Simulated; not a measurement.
# Run report: TiO2, phonon calculation (part 1 of 2)

TiO2 (I4₁/amd, 6 atoms in the cell), computed with DFT, r2SCAN, all-electron LAPW, scalar-relativistic; harmonic phonons by finite displacements, no spin polarisation.

The structure derives from an entry of the Crystallography Open Database. It belongs to a series of runs on one base structure; here: volume scaled by 0.980.

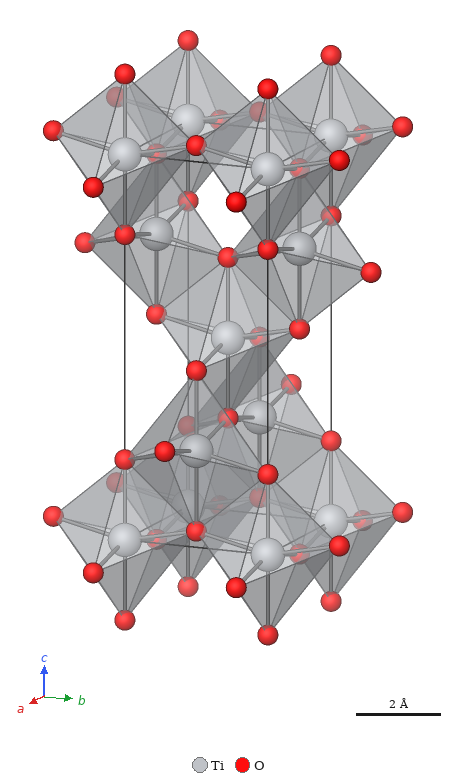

Figure 1. The input geometry (polyhedral view of the cell 2 times as large as that of the calculation, set on its symmetry axes, seen slightly off an axis; polyhedra are completed across the faces of the cell). An atom can appear more than once, as a periodic image.

**Input file**
```yaml
crystal:
  lattice:
    - [-1.87628226894, 1.87628226894, 4.75959613642]
    - [1.87628226894, -1.87628226894, 4.75959613642]
    - [1.87628226894, 1.87628226894, -4.75959613642]
  atoms:
    - { symbol: Ti, position: [0.0, 0.0, 0.0] }
    - { symbol: Ti, position: [0.75, 0.25, 0.5] }
    - { symbol: O, position: [0.208022150385, 0.208022150385, 0.0] }
    - { symbol: O, position: [0.958022150385, 0.458022150385, 0.5] }
    - { symbol: O, position: [0.541977849615, 0.041977849615, 0.5] }
    - { symbol: O, position: [0.791977849615, 0.791977849615, 0.0] }
kpoints:
  mp_grid: { grid: [6, 6, 6] }
scf:
  occupations: { method: fixed }
hamiltonian:
  xc: r2scan
  pseudopotentials: { kind: all_electron, lapw: { basis_error: 0.001 } }
phonons:
  supercell: [1, 1, 1]
```

Hardware: 2 threads of Arm Neoverse N1, 16 GiB of memory available, shared host.

Launched with:
```bash
dft run input.yaml --threads 2 --pin off --max-ram 6144MiB --backend cpu --events-out ev --progress --plain --runs-dir out
```

**What the program printed**
```
LAPW: plane waves up to 10.834 Å⁻¹, error target 1.0e-3 eV per atom; small_component_spin mean_spin; O in spheres of 0.868 Å, 8 of its electrons in bands, Dirac shells []; Ti in spheres of 0.993 Å, 20 of its electrons in bands, Dirac shells [] (how accurate: hamiltonian.pseudopotentials.lapw.basis_error, Limitations)
Engine: dft, aarch64-unknown-linux-gnu
Pseudopotentials: kind: all_electron
Pseudopotential: Ti, LAPW, valence charge 20, lapw/all_electron/scalar/gaussian/Ti, Koelling and Harmon's equation, gaussian nucleus
Pseudopotential: O, LAPW, valence charge 8, lapw/all_electron/scalar/gaussian/O, Koelling and Harmon's equation, gaussian nucleus
Functional definition: r2SCAN
  parameter k0 = 0.174
  parameter k1 = 0.065
  parameter a1 = 4.9479
  exchange = r2scan_x(k0 = k0, k1 = k1, a1 = a1)
  correlation = r2scan_c
davidson cushion auto → on  (no smearing: the cushion is to keep the highest requested band from converging to the state above it; pin scf.eigensolver.cushion to override)
Crystal: 6 atoms, lattice volume = 67.023 Å³
Basis set: ecut = 447.20318531960055 eV, 1461 PW (Γ), FFT grids on a1+a3, a2+a3, a3, exchange–correlation at level 3
Bands: 44, of which v1, the nominal top of the filled ones, is band 36 counted from 1 (35 counted from 0)
Symmetry: 16 space group operations
k-points: 30 of 216
Non-local potential: Ti, projectors of the file, none
Non-local potential: O, projectors of the file, none
Initial density: superposition of atomic densities (chi_scale 0.1, normalization cell, long waves kept (reshape's long-wave potential 0.00 eV rms))
Initial wavefunctions: plane waves of lowest kinetic energy (no species holds an atomic orbital)
Functional: x = r2scan, c = r2scan; τ floored in thin density (d = 2e-4 eV/Å³)
iter 1 solved again at ethr=3.09e-2 eV; its pass at ethr=1.00e-1 eV (dr2=2.23e1 eV) is discarded
SCF iter   1: F=—  HF=-54694.819181 eV  |F-HF|=—  |Δ(HF+E_count)|=         —  Δρ=1.77e-1  dr2=2.23e1  dr2_τ=1.30e1  ethr=3.09e-2  ⟨swp⟩=2.0  Hψ=8564  notcnv=0
preconditioner: auto → Resta (q_TF=auto, 2.761 Å⁻¹)  ε∞=3.1  [insulator: Δε(μ)=7.024 eV  Ē_g=20.994 eV  n_scr=32 (ndim 8)  ℏωp=30.1 eV  f_vac=0.031  ε∞_Penn≈3.1]
SCF iter   2: F=—  HF=-54686.641924 eV  |F-HF|=—  |Δ(HF+E_count)|=    8.18e0  Δρ=7.08e-2  dr2=3.74e0  dr2_τ=1.67e1  ethr=3.09e-2  ⟨swp⟩=3.0  Hψ=4204  notcnv=0
SCF iter   3: F=—  HF=-54685.221089 eV  |F-HF|=—  |Δ(HF+E_count)|=    1.42e0  Δρ=4.90e-2  dr2=1.79e0  dr2_τ=3.45e-2  ethr=5.20e-3  ⟨swp⟩=3.0  Hψ=4514  notcnv=0
SCF iter   4: F=—  HF=-54685.174732 eV  |F-HF|=—  |Δ(HF+E_count)|=         —  Δρ=1.73e-2  dr2=2.75e-1  dr2_τ=9.19e-1  ethr=2.49e-3  ⟨swp⟩=3.0  Hψ=4319  notcnv=0
the basis was enlarged: its passes take 1.7 MiB over the memory plan, 2 of 2 planned eigensolver slots
SCF iter   5: F=—  HF=-54685.162728 eV  |F-HF|=—  |Δ(HF+E_count)|=   1.20e-2  Δρ=1.84e-2  dr2=2.89e-1  dr2_τ=4.55e-1  ethr=3.82e-4  ⟨swp⟩=2.0  Hψ=4290  notcnv=0
SCF iter   6: F=—  HF=-54685.060717 eV  |F-HF|=—  |Δ(HF+E_count)|=   1.02e-1  Δρ=6.83e-3  dr2=4.08e-2  dr2_τ=5.55e-2  ethr=3.82e-4  ⟨swp⟩=2.5  Hψ=4110  notcnv=0
iter 7 solved again at ethr=3.37e-6 eV; its pass at ethr=5.67e-5 eV (dr2=2.43e-3 eV) is discarded
SCF iter   7: F=—  HF=-54685.045815 eV  |F-HF|=—  |Δ(HF+E_count)|=   1.49e-2  Δρ=1.63e-3  dr2=2.42e-3  dr2_τ=1.54e-3  ethr=3.37e-6  ⟨swp⟩=2.0  Hψ=7288  notcnv=0
SCF iter   8: F=—  HF=-54685.044997 eV  |F-HF|=—  |Δ(HF+E_count)|=   8.18e-4  Δρ=7.39e-5  dr2=5.52e-6  dr2_τ=3.35e-6  ethr=3.36e-6  ⟨swp⟩=3.0  Hψ=4438  notcnv=0
SCF iter   9: F=—  HF=-54685.044948 eV  |F-HF|=—  |Δ(HF+E_count)|=   4.92e-5  Δρ=9.32e-6  dr2=4.81e-8  dr2_τ=4.11e-9  ethr=7.67e-9  ⟨swp⟩=3.0  Hψ=4640  notcnv=0
SCF iter  10: F=—  HF=-54685.044948 eV  |F-HF|=—  |Δ(HF+E_count)|=   5.50e-8  Δρ=2.34e-6  dr2=4.23e-9  dr2_τ=9.97e-9  ethr=6.68e-11  ⟨swp⟩=3.0  Hψ=4604  notcnv=0
SCF iter  11: F=-54685.044948 eV  HF=-54685.044948 eV  |F-HF|=1.46e-11  |Δ(HF+E_count)|=   1.54e-9  Δρ=3.08e-7  dr2=7.27e-11  dr2_τ=1.52e-10  ethr=1.70e-11 (applied; sched 5.88e-12)  ⟨swp⟩=2.1  Hψ=4294  notcnv=0
SCF 1 converged in 11 iterations: F = -54685.044948 eV  dr2 = 7.27e-11
Initial density: handed on by an earlier stage of this run
Initial wavefunctions: those handed on with the density
iter 1 solved again at ethr=1.51e-12 eV; its pass at ethr=1.00e-1 eV (dr2=1.09e-9 eV) is discarded
SCF iter   1: F=—  HF=-54685.044996 eV  |F-HF|=—  |Δ(HF+E_count)|=         —  Δρ=1.95e-6  dr2=1.16e-9  dr2_τ=8.98e-10  ethr=1.62e-11 (applied; sched 1.51e-12)  ⟨swp⟩=3.9  Hψ=6919  notcnv=0
preconditioner: auto → Resta (q_TF=auto, 2.761 Å⁻¹)  ε∞=6.4  [insulator: Δε(μ)=2.596 eV  Ē_g=11.032 eV  n_scr=32 (ndim 8)  ℏωp=25.7 eV  f_vac=0.171  ε∞_Penn≈6.4]
SCF iter   2: F=—  HF=-54685.044948 eV  |F-HF|=—  |Δ(HF+E_count)|=   4.81e-5  Δρ=1.42e-6  dr2=1.18e-9  dr2_τ=1.37e-9  ethr=2.11e-11 (applied; sched 1.51e-12)  ⟨swp⟩=3.2  Hψ=5261  notcnv=0
SCF iter   3: F=-54685.044948 eV  HF=-54685.044948 eV  |F-HF|=2.12e-9  |Δ(HF+E_count)|=  3.35e-10  Δρ=6.44e-7  dr2=1.36e-10  dr2_τ=5.34e-11  ethr=1.69e-11 (applied; sched 1.51e-12)  ⟨swp⟩=2.0  Hψ=4290  notcnv=0
SCF 2 converged in 3 iterations: F = -54685.044948 eV  dr2 = 1.36e-10
Symmetry: 2 space group operations
k-points: 68 of 216 (time reversal used)
Initial wavefunctions: plane waves of lowest kinetic energy (no species holds an atomic orbital; no wavefunctions were taken with the density)
iter 1 solved again at ethr=3.02e-7 eV; its pass at ethr=1.00e-1 eV (dr2=2.17e-4 eV) is discarded
SCF iter   1: F=—  HF=-54685.044565 eV  |F-HF|=—  |Δ(HF+E_count)|=         —  Δρ=5.99e-4  dr2=1.86e-4  dr2_τ=2.55e-5  ethr=3.02e-7  ⟨swp⟩=4.2  Hψ=24338  notcnv=0
preconditioner: auto → Resta (q_TF=auto, 2.761 Å⁻¹)  ε∞=6.4  [insulator: Δε(μ)=2.595 eV  Ē_g=11.032 eV  n_scr=32 (ndim 8)  ℏωp=25.7 eV  f_vac=0.171  ε∞_Penn≈6.4]
SCF iter   2: F=—  HF=-54685.044539 eV  |F-HF|=—  |Δ(HF+E_count)|=   2.61e-5  Δρ=3.30e-4  dr2=6.37e-5  dr2_τ=3.04e-6  ethr=2.58e-7  ⟨swp⟩=2.0  Hψ=9724  notcnv=0
SCF iter   3: F=—  HF=-54685.044492 eV  |F-HF|=—  |Δ(HF+E_count)|=   4.70e-5  Δρ=1.40e-4  dr2=1.29e-5  dr2_τ=1.25e-5  ethr=8.85e-8  ⟨swp⟩=3.0  Hψ=10123  notcnv=0
iter 4 solved again at ethr=1.77e-9 eV; its pass at ethr=1.79e-8 eV (dr2=1.27e-6 eV) is discarded
SCF iter   4: F=—  HF=-54685.044489 eV  |F-HF|=—  |Δ(HF+E_count)|=   3.33e-6  Δρ=4.19e-5  dr2=1.26e-6  dr2_τ=2.61e-7  ethr=1.77e-9  ⟨swp⟩=2.0  Hψ=16353  notcnv=0
SCF iter   5: F=—  HF=-54685.044490 eV  |F-HF|=—  |Δ(HF+E_count)|=   1.04e-6  Δρ=2.03e-5  dr2=3.18e-7  dr2_τ=4.87e-7  ethr=1.75e-9  ⟨swp⟩=3.0  Hψ=10628  notcnv=0
SCF iter   6: F=—  HF=-54685.044490 eV  |F-HF|=—  |Δ(HF+E_count)|=   8.82e-8  Δρ=8.32e-6  dr2=4.63e-8  dr2_τ=3.70e-8  ethr=4.42e-10  ⟨swp⟩=3.0  Hψ=10161  notcnv=0
SCF iter   7: F=—  HF=-54685.044490 eV  |F-HF|=—  |Δ(HF+E_count)|=   8.41e-9  Δρ=3.69e-6  dr2=8.75e-9  dr2_τ=7.42e-10  ethr=6.43e-11  ⟨swp⟩=2.0  Hψ=9725  notcnv=0
SCF iter   8: F=—  HF=-54685.044490 eV  |F-HF|=—  |Δ(HF+E_count)|=   6.80e-9  Δρ=1.46e-6  dr2=1.90e-9  dr2_τ=1.86e-9  ethr=1.78e-11 (applied; sched 1.22e-11)  ⟨swp⟩=3.0  Hψ=10049  notcnv=0
SCF iter   9: F=-54685.044490 eV  HF=-54685.044490 eV  |F-HF|=1.67e-10  |Δ(HF+E_count)|=  3.35e-10  Δρ=4.97e-7  dr2=1.76e-10  dr2_τ=6.35e-11  ethr=1.69e-11 (applied; sched 2.64e-12)  ⟨swp⟩=2.0  Hψ=9724  notcnv=0
SCF 3 converged in 9 iterations: F = -54685.044490 eV  dr2 = 1.76e-10
iter 1 solved again at ethr=3.04e-7 eV; its pass at ethr=1.00e-1 eV (dr2=2.19e-4 eV) is discarded
SCF iter   1: F=—  HF=-54685.044563 eV  |F-HF|=—  |Δ(HF+E_count)|=         —  Δρ=6.02e-4  dr2=1.89e-4  dr2_τ=2.64e-5  ethr=3.04e-7  ⟨swp⟩=4.2  Hψ=24329  notcnv=0
SCF iter   2: F=—  HF=-54685.044535 eV  |F-HF|=—  |Δ(HF+E_count)|=   2.74e-5  Δρ=3.32e-4  dr2=6.50e-5  dr2_τ=3.09e-6  ethr=2.62e-7  ⟨swp⟩=2.0  Hψ=9725  notcnv=0
SCF iter   3: F=—  HF=-54685.044487 eV  |F-HF|=—  |Δ(HF+E_count)|=   4.80e-5  Δρ=1.41e-4  dr2=1.31e-5  dr2_τ=1.28e-5  ethr=9.03e-8  ⟨swp⟩=3.0  Hψ=10145  notcnv=0
iter 4 solved again at ethr=1.80e-9 eV; its pass at ethr=1.81e-8 eV (dr2=1.30e-6 eV) is discarded
SCF iter   4: F=—  HF=-54685.044484 eV  |F-HF|=—  |Δ(HF+E_count)|=   3.39e-6  Δρ=4.22e-5  dr2=1.28e-6  dr2_τ=2.64e-7  ethr=1.80e-9  ⟨swp⟩=2.0  Hψ=16352  notcnv=0
SCF iter   5: F=—  HF=-54685.044485 eV  |F-HF|=—  |Δ(HF+E_count)|=   1.06e-6  Δρ=2.02e-5  dr2=3.17e-7  dr2_τ=4.85e-7  ethr=1.78e-9  ⟨swp⟩=3.0  Hψ=10568  notcnv=0
SCF iter   6: F=—  HF=-54685.044485 eV  |F-HF|=—  |Δ(HF+E_count)|=   8.74e-8  Δρ=8.38e-6  dr2=4.66e-8  dr2_τ=3.83e-8  ethr=4.40e-10  ⟨swp⟩=3.0  Hψ=10165  notcnv=0
SCF iter   7: F=—  HF=-54685.044485 eV  |F-HF|=—  |Δ(HF+E_count)|=   8.23e-9  Δρ=3.71e-6  dr2=8.70e-9  dr2_τ=7.88e-10  ethr=6.47e-11  ⟨swp⟩=2.0  Hψ=9725  notcnv=0
SCF iter   8: F=—  HF=-54685.044485 eV  |F-HF|=—  |Δ(HF+E_count)|=   6.77e-9  Δρ=1.44e-6  dr2=1.87e-9  dr2_τ=1.87e-9  ethr=1.76e-11 (applied; sched 1.21e-11)  ⟨swp⟩=3.0  Hψ=10013  notcnv=0
SCF iter   9: F=-54685.044485 eV  HF=-54685.044485 eV  |F-HF|=1.16e-10  |Δ(HF+E_count)|=  2.62e-10  Δρ=4.90e-7  dr2=1.72e-10  dr2_τ=5.68e-11  ethr=1.69e-11 (applied; sched 2.60e-12)  ⟨swp⟩=2.0  Hψ=9724  notcnv=0
SCF 4 converged in 9 iterations: F = -54685.044485 eV  dr2 = 1.72e-10
Symmetry: 1 space group operations
k-points: 112 of 216 (time reversal used)
iter 1 solved again at ethr=6.27e-7 eV; its pass at ethr=1.00e-1 eV (dr2=4.52e-4 eV) is discarded
```

Run time: the r2SCAN phonon run behind this took 19 min of wall time on 2 threads of Arm Neoverse N1. The machine was shared with other jobs. The program was a development build.
